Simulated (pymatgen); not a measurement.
# Simulated X-ray powder pattern of FeB₄

FeB₄ in the orthorhombic space group Pnnm; a = 4.579 Å, b = 5.298 Å and c = 2.999 Å. The X-ray powder pattern was calculated from the crystal structure from 5° to 60° for Cu Kα₁ radiation (1.5406 Å) (kinematic theory, neutral, spherical atoms, B factors of 1.4 to 1.5 Å²). Lines under 1 % of the strongest are left out.

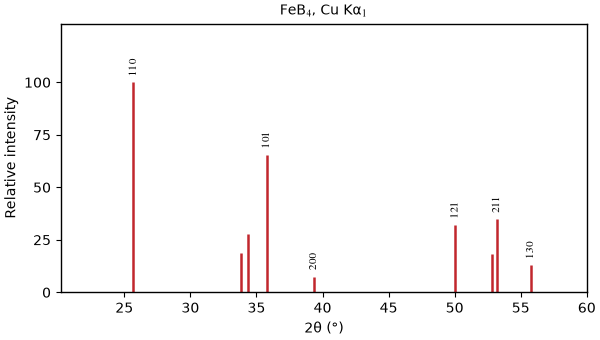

The strongest line is (110) at 2θ = 25.69°, which by Bragg's law belongs to a spacing of 3.464 Å. The next strongest, (101) at 35.76°, reaches 66 % of it.

Measured cost: 1.2 s on 1 thread of Arm Neoverse V2, shared host (pymatgen, X-ray powder pattern, FeB4).
